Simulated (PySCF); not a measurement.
# AsF3 (arsenic trifluoride) at revPBE/cc-pVDZ

Aim: the energy change on altering one bond length of AsF3 (arsenic trifluoride) at revPBE/cc-pVDZ, from 2 runs. Input form: a Python script.

The results are computed with PySCF 2.14.0.

3 further runs of the same task are left out: 3 set aside as unsound or not needed.

**Measured values to compare with.**

From NIST CCCBDB, for the gas: dipole moment 2.59 D.

The runs below are set against these values where they give the same quantity.

### 1 Starting point

The species is AsF3 (4 atoms), meant as a singlet with charge 0. SMILES: `F[As](F)F`. The coordinates come from a PBE0-D4/def2-TZVP relaxation.

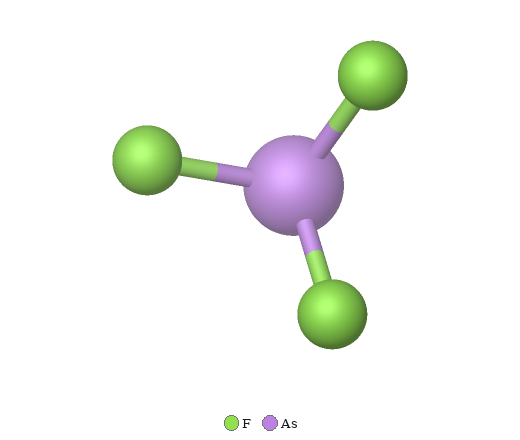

Viewed from a chosen angle; fluorine green, arsenic purple.

### 2 The energy at revPBE/cc-pVDZ

Contents of job.py:

```python
# arsenic trifluoride
from pyscf import gto, dft

mol = gto.Mole()
mol.atom = '''
F   -0.445870   0.395590   1.362650
As  -0.461950  -0.457240  -0.125630
F    1.203970  -0.865930  -0.112740
F   -0.296160   0.927580  -1.124280
'''
mol.basis = 'cc-pvdz'
mol.charge = 0
mol.max_memory = 1860
mol.spin = 0
mol.verbose = 3
mol.build()

mf = dft.RKS(mol)
mf.xc = 'revpbe'
mf.conv_tol = 1e-10
mf.grids.level = 5
mf.kernel()
if not mf.converged:
    mf = mf.newton().run(mf.mo_coeff, mf.mo_occ)

etot = mf.e_tot
print(f'total energy: {etot:.8f} hartree')
```

The run is started by

```console
OMP_NUM_THREADS=1 python job.py
```

Output:

```text
converged SCF energy = -2535.16840442856
total energy: -2535.16840443 hartree
```

Run time: 9.3 s. Hardware: 1 thread of Intel Xeon Platinum 8488C (Sapphire Rapids), shared host; peak memory 0.37 GiB.

### 3 The distorted shape

Contents of input.py:

```python
from pyscf import gto, dft

mol = gto.M(
    atom='''
F       -0.443458       0.523517       1.585896
As      -0.461950      -0.457240      -0.125630
F        1.203970      -0.865930      -0.112740
F       -0.296160       0.927580      -1.124280
''',
    basis='cc-pvdz',
    charge=0,
    verbose=4,
    max_memory=1860,
    spin=0,
)

mf = dft.RKS(mol)
mf.xc = 'revpbe'
mf.grids.level = 5
mf.conv_tol = 1e-10
mf.kernel()
if not mf.converged:
    mf = mf.newton().run(mf.mo_coeff, mf.mo_occ)

e_tot = mf.e_tot
print('E = %.10f Eh' % e_tot)
```

The run is started by

```console
OMP_NUM_THREADS=1 python input.py
```

Output:

```text
PySCF version 2.14.0

[INPUT] num. atoms = 4
[INPUT] num. electrons = 60
[INPUT] charge = 0
[INPUT] spin (= nelec alpha-beta = 2S) = 0
[INPUT] symmetry False subgroup None
[INPUT] Mole.unit = angstrom
[INPUT] Symbol           X                Y                Z      unit          X                Y                Z       unit  Magmom
[INPUT]  1 F     -0.443458000000   0.523517000000   1.585896000000 AA   -0.838014167747   0.989303751554   2.996909102043 Bohr   0.0
[INPUT]  2 As    -0.461950000000  -0.457240000000  -0.125630000000 AA   -0.872958983243  -0.864058373196  -0.237406293029 Bohr   0.0
[INPUT]  3 F      1.203970000000  -0.865930000000  -0.112740000000 AA    2.275173562193  -1.636370543045  -0.213047723283 Bohr   0.0
[INPUT]  4 F     -0.296160000000   0.927580000000  -1.124280000000 AA   -0.559661289051   1.752872158624  -2.124581287326 Bohr   0.0

nuclear repulsion = 310.979711564325
number of shells = 21
number of NR pGTOs = 155
number of NR cGTOs = 69
basis = cc-pvdz
ecp = {}

******** <class 'pyscf.dft.rks.RKS'> ********
method = RKS
initial guess = minao
damping factor = 0
level_shift factor = 0
DIIS = <class 'pyscf.scf.diis.CDIIS'>
diis_start_cycle = 1
diis_space = 8
diis_damp = 0
SCF conv_tol = 1e-10
SCF conv_tol_grad = None
SCF max_cycles = 50
direct_scf = True
direct_scf_tol = 1e-13
XC library pyscf.dft.libxc version 7.0.0
    S. Lehtola, C. Steigemann, M. J.T. Oliveira, and M. A.L. Marques.,  SoftwareX 7, 1–5 (2018)
XC functionals = revpbe
    Y. Zhang and W. Yang.,  Phys. Rev. Lett. 80, 890 (1998)
    J. P. Perdew, K. Burke, and M. Ernzerhof.,  Phys. Rev. Lett. 77, 3865 (1996)
    J. P. Perdew, K. Burke, and M. Ernzerhof.,  Phys. Rev. Lett. 78, 1396 (1997)
radial grids:
    Treutler-Ahlrichs [JCP 102, 346 (1995); DOI:10.1063/1.469408] (M4) radial grids

becke partition: Becke, JCP 88, 2547 (1988); DOI:10.1063/1.454033
pruning grids: <function nwchem_prune>
grids dens level: 5
symmetrized grids: False
atomic radii adjust function: <function treutler_atomic_radii_adjust>
small_rho_cutoff = 0
Set gradient conv threshold to 1e-05
Initial guess from minao.
tot grids = 176376
init E= -2534.62732086657
  HOMO = -0.342769408687354  LUMO = -0.0974533991615631  gap/eV = 6.67539
cycle= 1 E= -2534.92586975579  delta_E= -0.299  |g|=  1.1  |ddm|= 1.84
  HOMO = -0.108717986578726  LUMO = -0.0442025853936387  gap/eV = 1.75555
cycle= 2 E= -2531.32839894769  delta_E=  3.6  |g|= 4.21  |ddm|= 3.06
  HOMO = -0.253215854402167  LUMO = -0.0871385486989809  gap/eV = 4.51919
cycle= 3 E= -2534.85800368511  delta_E= -3.53  |g|= 1.27  |ddm|= 2.73
  HOMO = -0.262462450978473  LUMO = -0.0779616081003436  gap/eV = 5.02052
cycle= 4 E= -2535.1294407919  delta_E= -0.271  |g|= 0.401  |ddm|=    1
  HOMO = -0.284328095378563  LUMO = -0.0917833765645737  gap/eV = 5.23941
cycle= 5 E= -2535.15677573904  delta_E= -0.0273  |g|= 0.0765  |ddm|= 0.204
  HOMO = -0.289757920359626  LUMO = -0.0883260249237354  gap/eV = 5.48124
cycle= 6 E= -2535.15820425124  delta_E= -0.00143  |g|= 0.00788  |ddm|= 0.0739
  HOMO = -0.290599700119237  LUMO = -0.0896339925861009  gap/eV = 5.46856
cycle= 7 E= -2535.15822532539  delta_E= -2.11e-05  |g|= 0.00196  |ddm|= 0.0123
  HOMO = -0.290488277873595  LUMO = -0.0895515821793649  gap/eV = 5.46777
cycle= 8 E= -2535.15822614221  delta_E= -8.17e-07  |g|= 0.000447  |ddm|= 0.00162
  HOMO = -0.290460623295125  LUMO = -0.0895329019808857  gap/eV = 5.46752
cycle= 9 E= -2535.15822618947  delta_E= -4.73e-08  |g|= 0.000162  |ddm|= 0.000495
  HOMO = -0.290472280264337  LUMO = -0.0895326967856827  gap/eV = 5.46784
cycle= 10 E= -2535.15822619359  delta_E= -4.12e-09  |g|= 0.000106  |ddm|= 0.000152
  HOMO = -0.290474807163313  LUMO = -0.0895335395672365  gap/eV = 5.46789
cycle= 11 E= -2535.1582261957  delta_E= -2.11e-09  |g|= 9.55e-06  |ddm|= 7.19e-05
  HOMO = -0.290474872898482  LUMO = -0.089533743361967  gap/eV = 5.46789
cycle= 12 E= -2535.15822619571  delta_E= -9.09e-12  |g|= 1.3e-06  |ddm|= 7.9e-06
  HOMO = -0.290474541900212  LUMO = -0.0895338028124217  gap/eV = 5.46788
Extra cycle  E= -2535.15822619569  delta_E= 1.46e-11  |g|= 3.89e-06  |ddm|= 3.69e-06
converged SCF energy = -2535.15822619569
E = -2535.1582261957 Eh
```

Run time: 9.9 s. Hardware: 1 thread of Intel Xeon Platinum 8488C (Sapphire Rapids), shared host; peak memory 0.36 GiB.

### 4 Summary of results

Level: revPBE/cc-pVDZ.

| quantity | value |
| --- | --- |
| first shape: total energy | -2535.16840 Eh |
| first shape: dipole moment | 2.18 D |
| first shape: HOMO energy | -7.94 eV |
| first shape: LUMO energy | -1.30 eV |
| first shape: HOMO–LUMO gap | 6.63 eV |
| distorted shape: total energy | -2535.15823 Eh |
| distorted shape: dipole moment | 2.89 D |
| distorted shape: HOMO energy | -7.90 eV |
| distorted shape: LUMO energy | -2.44 eV |
| distorted shape: HOMO–LUMO gap | 5.47 eV |
| energy change with the F1–As2 bond stretched from 1.715 to 1.973 Å | 0.277 eV |

**Reading.** With the F1–As2 bond stretched from 1.715 to 1.973 Å the energy rises by 0.28 eV (6.4 kcal/mol). The first shape isn't relaxed at this level, so the change isn't measured from a minimum. The measured dipole moment is 2.59 D (NIST CCCBDB); the computed value is 0.41 D (16 %) too low. Mulliken charges (distorted shape) run from -0.37 on F1 to +0.96 on As2.
